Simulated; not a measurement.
# Atoms in AgO

AgO in the orthorhombic space group Cccm, a = 4.564 Å, b = 4.588 Å and c = 5.546 Å. This is the relaxed structure, by r²SCAN.

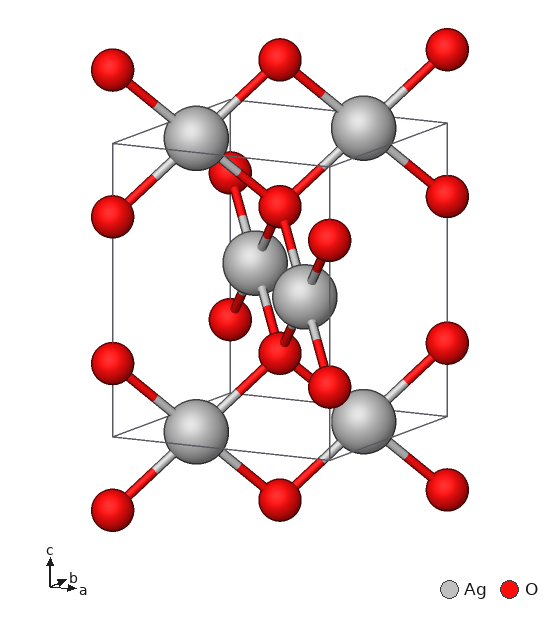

Thin lines mark the conventional cell. Atoms beyond the cell are drawn where they complete the neighbours of those inside.

Each Ag has four O neighbours, 2.13 Å away, in a flat square. Each O is bound to four Ag. Taken together, the bonds run through the whole crystal in three dimensions.

With 4 formula units in a cell of 116.1 Å³ the density is 7.08 g/cm³. Whether AgO takes this structure at room conditions isn't tested here.

Cost of the run (cell relaxation, r2SCAN, AgO, 4 atoms, k-mesh 12×12×7, cutoff 500 eV): 2.5 min of wall time on 1 thread of Arm Neoverse V1, shared host.
